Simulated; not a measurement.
**The vacancy V_Cl (site 1) in K2SnCl6 (P2_1/c) at charge −1**

How does the lattice of K2SnCl6 (P2_1/c) respond to V_Cl (site 1) at charge −1, and which states lie at the filling edge? The model is a cell of 54 host atoms with 1 Cl taken out.

Method: plane-wave PAW DFT, PBEsol; relaxation and single points of a defect supercell at fixed charge in a uniform background.

## (1) The starting structure

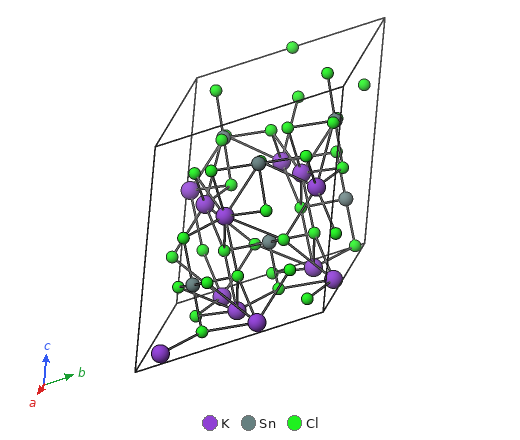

The cell as given, slightly off an axis (potassium purple, tin teal, chlorine green). Bonds to atoms that aren't drawn are left out. Some periodic images of atoms are drawn too.

The cell holds 53 atoms: 12 K, 6 Sn and 35 Cl. Its edges and angles: a = 15.861 Å, b = 10.129 Å, c = 12.111 Å, α = 66.5°, β = 120.6°, γ = 106.8°. It derives from K2SnCl6 (space group P2_1/c). Nearest the centre at fractional (0.389, 0.604, 0.242): Sn17 at 2.44 Å, K4 at 3.19 Å, K7 at 3.20 Å, Cl41 at 3.45 Å, Cl46 at 3.46 Å, Cl19 at 3.47 Å, Cl22 at 3.47 Å, Cl29 at 3.71 Å. The cell carries charge −1.

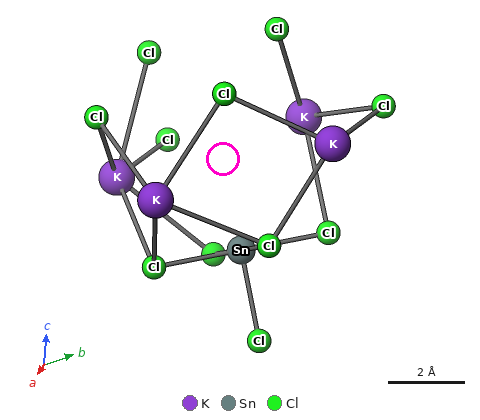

The atoms within 5 Å of the centre. A ring marks the centre wherever it is empty.

Screening for the image-charge correction: ε∞ = 2.87, ε0 = principal values (5.71, 6.14, 6.27), from a response run on this crystal (DFPT, PBEsol) at that run's own cell.

The cell's shortest repeat is 10.1 Å.

## (2) Geometry, PBEsol

Each atom starts 0.05 Å or so off its site in a random direction. Forces are taken at one point at (¼, ¼, ¼). The cell holds 1 electron more than the neutral one, with a uniform background that keeps it neutral on the whole.

Input file qm1.relax/input.yaml:

```yaml
crystal:
  lattice:
    - [14.09296941, 7.27671079, 0.02961497]
    - [-7.0464847, 7.27671079, -0.01480748]
    - [-6.96944623, 0.0, 9.90513841]
  atoms:
    - { symbol: K, position: [0.05718115, 0.38136179, 0.7491195] }
    - { symbol: K, position: [0.39051448, 0.04802845, 0.7491195] }
    - { symbol: K, position: [0.72384781, 0.71469512, 0.7491195] }
    - { symbol: K, position: [0.27615219, 0.28530488, 0.2508805] }
    - { symbol: K, position: [0.60948552, 0.95197155, 0.2508805] }
    - { symbol: K, position: [0.94281885, 0.61863821, 0.2508805] }
    - { symbol: K, position: [0.26481919, 0.79663787, 0.2491195] }
    - { symbol: K, position: [0.59815252, 0.46330454, 0.2491195] }
    - { symbol: K, position: [0.93148586, 0.12997121, 0.2491195] }
    - { symbol: K, position: [0.06851414, 0.87002879, 0.7508805] }
    - { symbol: K, position: [0.40184748, 0.53669546, 0.7508805] }
    - { symbol: K, position: [0.73518081, 0.20336213, 0.7508805] }
    - { symbol: Sn, position: [0.16666667, 0.33333333, 0.5] }
    - { symbol: Sn, position: [0.5, 0.0, 0.5] }
    - { symbol: Sn, position: [0.83333333, 0.66666667, 0.5] }
    - { symbol: Sn, position: [0.0, 0.0, 0.0] }
    - { symbol: Sn, position: [0.33333333, 0.66666667, 0.0] }
    - { symbol: Sn, position: [0.66666667, 0.33333333, 0.0] }
    - { symbol: Cl, position: [0.16615857, 0.55672598, 0.96869942] }
    - { symbol: Cl, position: [0.4994919, 0.22339265, 0.96869942] }
    - { symbol: Cl, position: [0.83282523, 0.89005931, 0.96869942] }
    - { symbol: Cl, position: [0.29228146, 0.90087267, 0.96415907] }
    - { symbol: Cl, position: [0.62561479, 0.56753934, 0.96415907] }
    - { symbol: Cl, position: [0.95894813, 0.23420601, 0.96415907] }
    - { symbol: Cl, position: [0.18423554, 0.59287992, 0.46869942] }
    - { symbol: Cl, position: [0.51756887, 0.25954658, 0.46869942] }
    - { symbol: Cl, position: [0.8509022, 0.92621325, 0.46869942] }
    - { symbol: Cl, position: [0.1490978, 0.07378675, 0.53130058] }
    - { symbol: Cl, position: [0.48243113, 0.74045342, 0.53130058] }
    - { symbol: Cl, position: [0.81576446, 0.40712008, 0.53130058] }
    - { symbol: Cl, position: [0.3301787, 0.97666716, 0.46415907] }
    - { symbol: Cl, position: [0.66351204, 0.64333383, 0.46415907] }
    - { symbol: Cl, position: [0.99684537, 0.3100005, 0.46415907] }
    - { symbol: Cl, position: [0.00315463, 0.6899995, 0.53584093] }
    - { symbol: Cl, position: [0.33648796, 0.35666617, 0.53584093] }
    - { symbol: Cl, position: [0.6698213, 0.02333284, 0.53584093] }
    - { symbol: Cl, position: [0.27771321, 0.72975885, 0.75807086] }
    - { symbol: Cl, position: [0.61104654, 0.39642552, 0.75807086] }
    - { symbol: Cl, position: [0.94437988, 0.06309219, 0.75807086] }
    - { symbol: Cl, position: [0.04105187, 0.76579399, 0.03584093] }
    - { symbol: Cl, position: [0.37438521, 0.43246066, 0.03584093] }
    - { symbol: Cl, position: [0.70771854, 0.09912733, 0.03584093] }
    - { symbol: Cl, position: [0.05562012, 0.93690781, 0.24192914] }
    - { symbol: Cl, position: [0.72228679, 0.27024115, 0.24192914] }
    - { symbol: Cl, position: [0.16717477, 0.10994069, 0.03130058] }
    - { symbol: Cl, position: [0.5005081, 0.77660735, 0.03130058] }
    - { symbol: Cl, position: [0.83384143, 0.44327402, 0.03130058] }
    - { symbol: Cl, position: [0.22726817, 0.2802039, 0.74192914] }
    - { symbol: Cl, position: [0.5606015, 0.94687056, 0.74192914] }
    - { symbol: Cl, position: [0.89393483, 0.61353723, 0.74192914] }
    - { symbol: Cl, position: [0.10606517, 0.38646277, 0.25807086] }
    - { symbol: Cl, position: [0.4393985, 0.05312944, 0.25807086] }
    - { symbol: Cl, position: [0.77273183, 0.7197961, 0.25807086] }
  host:
    repeats: [1, 1, 1]
    atoms:
      - { symbol: K, position: [0.05718115, 0.38136179, 0.7491195] }
      - { symbol: K, position: [0.39051448, 0.04802845, 0.7491195] }
      # ... 52 more atoms of the perfect host
total_charge: -1
basis:
  ecutwfc: 420
  xc_grid: 2
hamiltonian:
  xc: pbesol
kpoints:
  mp_grid: { grid: [1, 1, 1], shift: [0.25, 0.25, 0.25] }
scf:
  occupations: { method: fixed }
  max_iter: 100
output:
  forces: true
  charged_corrections:
    epsilon: 2.87
    static_epsilon: [[6.18, 0.0, -0.06], [0.0, 5.71, 0.0], [-0.06, 0.0, 6.23]]
    defect_position: [0.388953, 0.603574, 0.241929]
relax:
  f_tol: 0.02
  max_steps: 80
  random_displacement: { amplitude: 0.05, seed: 9270 }
checkpoint:
  write: "../qm1.relax.run"
  compress: false
  write_wavefunctions: true
  write_every: 100000
```

The run is started by

```sh
$ dft run input.yaml --threads 4 --pin off --max-ram 7536MiB --backend cpu --events-out ev --progress --plain --runs-dir out
```

Numbers of over 12 decimals in the logs are rounded to 6 here.

What it wrote:

```text
[... repeated set-up lines and file paths are left out, and long positions are rounded to six places ...]
Engine: dft, aarch64-unknown-linux-gnu
Pseudopotentials: kind: paw
Pseudopotential: K, paw, valence charge 9, recommended cutoff 420 eV (normal), K.paw
Pseudopotential: Sn, paw, valence charge 14, recommended cutoff 420 eV (normal), Sn.paw
Pseudopotential: Cl, paw, valence charge 7, recommended cutoff 420 eV (normal), Cl.paw
Functional definition: PBEsol
  exchange = pbesol_x
  correlation = pbesol_c
Crystal: 53 atoms, lattice volume = 1525.918 Å³
Basis set: ecut = 420 eV, 29843 PW (Γ), exchange–correlation on 216×144×162 points (8 copies of the dense FFT grid, shifted against one another)
Bands: 272, of which v1, the nominal top of the filled ones, is band 219 counted from 1 (218 counted from 0)
Symmetry: 1 space group operations
k-points: 1
Non-local potential: K, projectors of the file, l = 0: 3, l = 1: 2, l = 2: 2
Non-local potential: Sn, projectors of the file, l = 0: 2, l = 1: 2, l = 2: 2, l = 3: 2
Non-local potential: Cl, projectors of the file, l = 0: 2, l = 1: 2, l = 2: 2
PAW form: soft (Blöchl's): semilocal exchange-correlation on the pseudo side does not see the compensation charge
PAW frozen core: K, regenerated for the run's functional, and the local potential with it (the file was generated under x = pbe(κ = 0.804, μ = 0.219515), c = pbe(β = 0.066725))
PAW frozen core: Sn, regenerated for the run's functional, and the local potential with it (the file was generated under x = pbe(κ = 0.804, μ = 0.219515), c = pbe(β = 0.066725))
PAW frozen core: Cl, regenerated for the run's functional, and the local potential with it (the file was generated under x = pbe(κ = 0.804, μ = 0.219515), c = pbe(β = 0.066725))
PAW one-centre angular grid: K, 110 points (default); XC on 64 Gauss nodes
PAW one-centre angular grid: Sn, 590 points (default); XC on 64 Gauss nodes
PAW one-centre angular grid: Cl, 110 points (default); XC on 64 Gauss nodes
Initial density: superposition of atomic densities (neutral atoms scaled as one to the charged cell's electrons: chi_scale 0, normalization atom), corrected by the library's trained network
Initial wavefunctions: pseudopotential atomic-orbital guess
Functional: x = pbesol(κ = 0.804, μ = 0.123457), c = pbesol(β = 0.046)
SCF iter   1: F=—  HF=-91092.840703 eV  |F-HF|=—  |Δ(HF+E_count)|=         —  Δρ=9.21e-3  dr2=4.73e0  ethr=1.77e-3  ⟨swp⟩=5.0  Hψ=874  notcnv=0  defer=51
preconditioner: auto → Resta (q_TF=auto, 2.216 Å⁻¹)  ε∞=2.9  [insulator: Δε(μ)=1.245 eV  Ē_g=12.908 eV  n_scr=286 (ndim 8)  ℏωp=17.9 eV  f_vac=0.083  ε∞_Penn≈2.9]
SCF iter   2: F=—  HF=-91091.632730 eV  |F-HF|=—  |Δ(HF+E_count)|=    1.21e0  Δρ=4.42e-3  dr2=7.29e-1  ethr=1.08e-3  ⟨swp⟩=3.0  Hψ=477  notcnv=0  defer=51
SCF iter   3: F=—  HF=-91091.644043 eV  |F-HF|=—  |Δ(HF+E_count)|=   1.13e-2  Δρ=3.63e-3  dr2=1.04e0  ethr=1.67e-4  ⟨swp⟩=3.0  Hψ=477  notcnv=0  defer=51
SCF iter   4: F=—  HF=-91091.795743 eV  |F-HF|=—  |Δ(HF+E_count)|=   1.52e-1  Δρ=8.43e-3  dr2=6.00e0  ethr=1.67e-4  ⟨swp⟩=2.0  Hψ=327  notcnv=0  defer=51  recentre
SCF iter   5: F=—  HF=-91091.544514 eV  |F-HF|=—  |Δ(HF+E_count)|=   2.51e-1  Δρ=2.89e-3  dr2=5.44e-1  ethr=1.67e-4  ⟨swp⟩=2.0  Hψ=293  notcnv=0  defer=49
SCF iter   6: F=—  HF=-91091.528653 eV  |F-HF|=—  |Δ(HF+E_count)|=   1.59e-2  Δρ=1.11e-3  dr2=1.15e-1  ethr=1.24e-4  ⟨swp⟩=2.0  Hψ=227  notcnv=0  defer=48
SCF iter   7: F=—  HF=-91091.528429 eV  |F-HF|=—  |Δ(HF+E_count)|=   2.24e-4  Δρ=1.11e-3  dr2=1.13e-1  ethr=2.63e-5  ⟨swp⟩=1.0  Hψ=224  notcnv=0  defer=48
SCF iter   8: F=—  HF=-91091.526279 eV  |F-HF|=—  |Δ(HF+E_count)|=   2.15e-3  Δρ=8.98e-4  dr2=7.39e-2  ethr=2.59e-5  ⟨swp⟩=1.0  Hψ=224  notcnv=0  defer=48
SCF iter   9: F=—  HF=-91091.523996 eV  |F-HF|=—  |Δ(HF+E_count)|=   2.28e-3  Δρ=6.25e-4  dr2=3.59e-2  ethr=1.69e-5  ⟨swp⟩=1.0  Hψ=224  notcnv=0  defer=48
SCF iter  10: F=—  HF=-91091.522334 eV  |F-HF|=—  |Δ(HF+E_count)|=   1.66e-3  Δρ=4.00e-4  dr2=1.44e-2  ethr=8.20e-6  ⟨swp⟩=1.0  Hψ=292  notcnv=0  defer=48
SCF iter  11: F=—  HF=-91091.520883 eV  |F-HF|=—  |Δ(HF+E_count)|=   1.45e-3  Δρ=1.87e-4  dr2=3.16e-3  ethr=3.30e-6  ⟨swp⟩=1.0  Hψ=224  notcnv=0  defer=48
SCF iter  12: F=—  HF=-91091.521855 eV  |F-HF|=—  |Δ(HF+E_count)|=   9.72e-4  Δρ=2.01e-5  dr2=1.96e-5  ethr=7.21e-7  ⟨swp⟩=1.0  Hψ=224  notcnv=0  defer=48
SCF iter  13: F=—  HF=-91091.521863 eV  |F-HF|=—  |Δ(HF+E_count)|=   8.09e-6  Δρ=1.55e-5  dr2=1.79e-5  ethr=2.28e-9  ⟨swp⟩=5.0  Hψ=981  notcnv=0
SCF iter  14: F=-91091.521861 eV  HF=-91091.521862 eV  |F-HF|=1.52e-6  |Δ(HF+E_count)|=   1.16e-6  Δρ=5.80e-6  dr2=1.83e-6  ethr=2.28e-9  ⟨swp⟩=3.0  Hψ=808  notcnv=0
SCF 1 converged in 14 iterations: F = -91091.521861 eV  dr2 = 1.83e-6
  greatest PAW one-centre occupation: 0.994 electrons in one spin orbital (limit 2), on the Sn atom at site 16 (counted from 0), in its partial waves of l = 2
relax step   1: F+E_penalty+E_count = -91091.52186078 eV  Δ(F+E_penalty+E_count) = +0.000e0 eV  max|allowed force component| = 1.746e0 eV/Å  Δτ_max = 0.0000 Å  (14 SCF iters, dr2 threshold 1.00e-5 eV, accepted)
[... the SCF cycles and remarks between the steps are left out from here to the last step ...]
relax step   2: F+E_penalty+E_count = -91092.48789499 eV  Δ(F+E_penalty+E_count) = -9.660e-1 eV  max|allowed force component| = 6.278e-1 eV/Å  Δτ_max = 0.1956 Å  (6 SCF iters, dr2 threshold 1.00e-4 eV, accepted)
relax step   3: F+E_penalty+E_count = -91092.85153563 eV  Δ(F+E_penalty+E_count) = -3.636e-1 eV  max|allowed force component| = 3.427e-1 eV/Å  Δτ_max = 0.2000 Å  (6 SCF iters, dr2 threshold 2.46e-5 eV, accepted)
relax step   4: F+E_penalty+E_count = -91092.94551524 eV  Δ(F+E_penalty+E_count) = -9.398e-2 eV  max|allowed force component| = 1.177e-1 eV/Å  Δτ_max = 0.0979 Å  (5 SCF iters, dr2 threshold 1.52e-5 eV, accepted)
relax step   5: F+E_penalty+E_count = -91092.97383507 eV  Δ(F+E_penalty+E_count) = -2.832e-2 eV  max|allowed force component| = 1.054e-1 eV/Å  Δτ_max = 0.1022 Å  (6 SCF iters, dr2 threshold 1.63e-6 eV, accepted)
relax step   6: F+E_penalty+E_count = -91092.98160665 eV  Δ(F+E_penalty+E_count) = -7.772e-3 eV  max|allowed force component| = 7.517e-2 eV/Å  Δτ_max = 0.1023 Å  (6 SCF iters, dr2 threshold 1.31e-6 eV, accepted)
relax step   7: F+E_penalty+E_count = -91092.98531982 eV  Δ(F+E_penalty+E_count) = -3.713e-3 eV  max|allowed force component| = 2.601e-2 eV/Å  Δτ_max = 0.0284 Å  (5 SCF iters, dr2 threshold 2.87e-6 eV, accepted)
relax step   8: F+E_penalty+E_count = -91092.98809011 eV  Δ(F+E_penalty+E_count) = -2.770e-3 eV  max|allowed force component| = 2.217e-2 eV/Å  Δτ_max = 0.0670 Å  (7 SCF iters, accepted)
relax step   9: F+E_penalty+E_count = -91092.98310470 eV  Δ(F+E_penalty+E_count) = +4.985e-3 eV  max|allowed force component| = 8.561e-2 eV/Å  Δτ_max = 0.1216 Å  (7 SCF iters, rejected (line search))
SCF iter   1: F=—  HF=-91093.006852 eV  |F-HF|=—  |Δ(HF+E_count)|=         —  Δρ=1.47e-3  dr2=5.37e-2  ethr=1.03e-4  ⟨swp⟩=5.0  Hψ=526  notcnv=0  defer=51
SCF iter   2: F=—  HF=-91092.989901 eV  |F-HF|=—  |Δ(HF+E_count)|=   1.70e-2  Δρ=5.20e-4  dr2=6.67e-3  ethr=1.23e-5  ⟨swp⟩=2.0  Hψ=503  notcnv=0  defer=51
SCF iter   3: F=—  HF=-91092.987760 eV  |F-HF|=—  |Δ(HF+E_count)|=   2.14e-3  Δρ=1.66e-4  dr2=4.57e-4  ethr=1.52e-6  ⟨swp⟩=2.0  Hψ=435  notcnv=0  defer=51
SCF iter   4: F=—  HF=-91092.987691 eV  |F-HF|=—  |Δ(HF+E_count)|=   6.95e-5  Δρ=3.57e-5  dr2=3.35e-5  ethr=1.04e-7  ⟨swp⟩=2.0  Hψ=438  notcnv=0  defer=48
SCF iter   5: F=—  HF=-91092.989036 eV  |F-HF|=—  |Δ(HF+E_count)|=   1.35e-3  Δρ=1.39e-5  dr2=3.05e-6  ethr=7.65e-9  ⟨swp⟩=2.0  Hψ=406  notcnv=0  defer=48
SCF iter   6: F=—  HF=-91092.989040 eV  |F-HF|=—  |Δ(HF+E_count)|=   3.50e-6  Δρ=3.29e-6  dr2=2.72e-7  ethr=6.96e-10  ⟨swp⟩=2.0  Hψ=436  notcnv=0  defer=48
SCF iter   7: F=-91092.989040 eV  HF=-91092.989040 eV  |F-HF|=3.35e-8  |Δ(HF+E_count)|=   1.44e-7  Δρ=1.02e-6  dr2=2.15e-8  ethr=2.28e-11  ⟨swp⟩=5.0  Hψ=996  notcnv=0
SCF 10 converged in 7 iterations: F = -91092.989040 eV  dr2 = 2.15e-8
relax step  10: F+E_penalty+E_count = -91092.98903987 eV  Δ(F+E_penalty+E_count) = -9.498e-4 eV  max|allowed force component| = 1.117e-2 eV/Å  Δτ_max = 0.0476 Å  (7 SCF iters, accepted)
NSCF: frozen V_eff on 1 k-points
the band table was solved once a step of the walk had ended and its energy, with any forces and stress, was formed, with the checks that follow a solve (1368 applications of the Hamiltonian). They found nothing against the state; [...]
SCF converged after 7 iterations
Free energy (F): -91092.989040 eV
Harris-Foulkes:  -91092.989040 eV  (|F-HF|=3.35e-8)
Internal energy: -91092.989040 eV  (E = F + TS)
E sigma→0 (E₀):  -91092.989040 eV
Fermi energy:    3.252026 eV
--- Per-component energies (eV) ---
  E_band       = -3179.296275
  E_kinetic    = 9808.866552
  E_local      = -26337.106328  (includes V_loc(G=0)·N_el)
  E_nonlocal   = 1005.198603
  E_hartree    = 10786.005819
  E_xc         = -7580.623330
  E_vxc        = -6788.415070  (∫ρ·V_xc dr)
  E_paw        = -56030.025787  (= ΣΔE_a)
  E_vpaw       = -2439.855988  (= ΣTr[D̂ρ^β])
  E_aug_tail   = 0.003246  (compensation charges beyond the density's cutoff)
  E_ewald      = -22751.056600
  E_core_change = 5.748784  (= ΣΔE_core)
  E_smearing   = -0.000000  (= −TS)
  E_closure    = 0.000000  (closes the sum)
  E_deformation_potential = -9.911776  (in the stress; not in F)
  Σ components = -91092.989040   (vs F -91092.989040, Δ=0.00e0)
--- Forces (eV/Å), atoms counted from 1 ---
  atom   1  K      0.00000487    -0.00035209     0.00183679
  atom   2  K     -0.00116321    -0.00134916    -0.00205140
  [... 1 atom left out ...]
  atom   4  K      0.00001831    -0.00141779     0.00000820
  [... 2 atoms left out ...]
  atom   7  K      0.00322805     0.00031797    -0.00022587
  [... 9 atoms left out ...]
  atom  17  Sn    -0.00737584     0.00717513    -0.01117190
  [... 1 atom left out ...]
  atom  19  Cl     0.00257332     0.00492569     0.00062488
  [... 2 atoms left out ...]
  atom  22  Cl     0.00851345    -0.00876532     0.00165896
  [... 6 atoms left out ...]
  atom  29  Cl    -0.00050344     0.00167288     0.00529075
  [... 2 atoms left out ...]
  atom  32  Cl     0.00605133    -0.00129457    -0.00083534
  [... 2 atoms left out ...]
  atom  35  Cl     0.00208198     0.00510101    -0.00326619
  [... 5 atoms left out ...]
  atom  41  Cl    -0.00275943    -0.00044196     0.00134574
  [... 4 atoms left out ...]
  atom  46  Cl    -0.00190597    -0.00156290     0.00216928
  [... 7 atoms left out ...]
  max |Σ_I F_I| component: 2.96e-5 eV/Å
--- Charged-cell corrections in eV (Makov–Payne, q = -1.000 e, ε = [[6.180, 0.000, -0.060], [0.000, 5.710, 0.000], [-0.060, 0.000, 6.230]]) ---
  F (periodic)     = -91092.989040  (uncorrected; the corrections below are reported, never added to it)
  E_corr1          = +0.288412  (monopole, q²α_M/2ε̄L, of the cell on which ε is isotropic)
  F Makov-Payne    = -91092.700628  (F + E_corr1; no measured alignment; for a localised charge, not one spread in a band: unchecked)
  no potential alignment in this run, which stands beside a crystal: run the host's input off dft write-host-input, and read the two finished runs by dft place-levels (neither reads a slab, a wire or a sheet, whose cell leaves a vacuum)
--- Band table (eV) ---
  k-point 0: bands = ["-25.9235", "-25.8971", "-25.8941", "-25.8653", [... 264 left out ...] "10.0836", "10.1197", "10.1350", "10.1796"]
--- Relaxed structure (10 steps of the walk, 9 accepted, 0 SCFs on fresh bases) ---
  F+E_penalty+E_count = -91092.98903987 eV   max|allowed force component| = 1.117e-2 eV/Å
  atoms:
    - { symbol: K, position: [0.078027, 0.390270, 0.772523] }
    - { symbol: K, position: [0.380757, 0.029286, 0.767349] }
    [... 1 atom left out ...]
    - { symbol: K, position: [0.271726, 0.289070, 0.238957] }
    [... 2 atoms left out ...]
    - { symbol: K, position: [0.258879, 0.806852, 0.236688] }
    [... 9 atoms left out ...]
    - { symbol: Sn, position: [0.339583, 0.656736, 0.037735] }
    [... 1 atom left out ...]
    - { symbol: Cl, position: [0.149320, 0.538419, 0.986938] }
    [... 2 atoms left out ...]
    - { symbol: Cl, position: [0.290315, 0.921774, 0.973247] }
    [... 6 atoms left out ...]
    - { symbol: Cl, position: [0.479005, 0.736233, 0.535779] }
    [... 2 atoms left out ...]
    - { symbol: Cl, position: [0.657833, 0.647361, 0.449433] }
    [... 2 atoms left out ...]
    - { symbol: Cl, position: [0.336700, 0.348220, 0.531208] }
    [... 5 atoms left out ...]
    - { symbol: Cl, position: [0.374818, 0.404942, 0.044411] }
    [... 4 atoms left out ...]
    - { symbol: Cl, position: [0.511664, 0.782031, 0.025897] }
    [... 7 atoms left out ...]
```

Elapsed: 2.2 min, on 4 threads of Arm Neoverse V2, shared host; peak memory 2.5 GiB.

[end of part 1 of 2]

[Logs are printed without paths, hosts, clocks, repeated set-up lines and the standing remarks that a program may print on its own settings, such as how far it seeks lower states.]

[Hosts, paths, dates, database ids (printed as entryN), source tags and the programs' standing remarks are cut or masked in the printed files.]

[A defect's name tells the site on which it was built; relaxed atoms can leave that site.]

[For some hosts the program warned that the k-mesh of the response run may be too coarse for force constants and the static dielectric constant; such warnings are not shown here.]
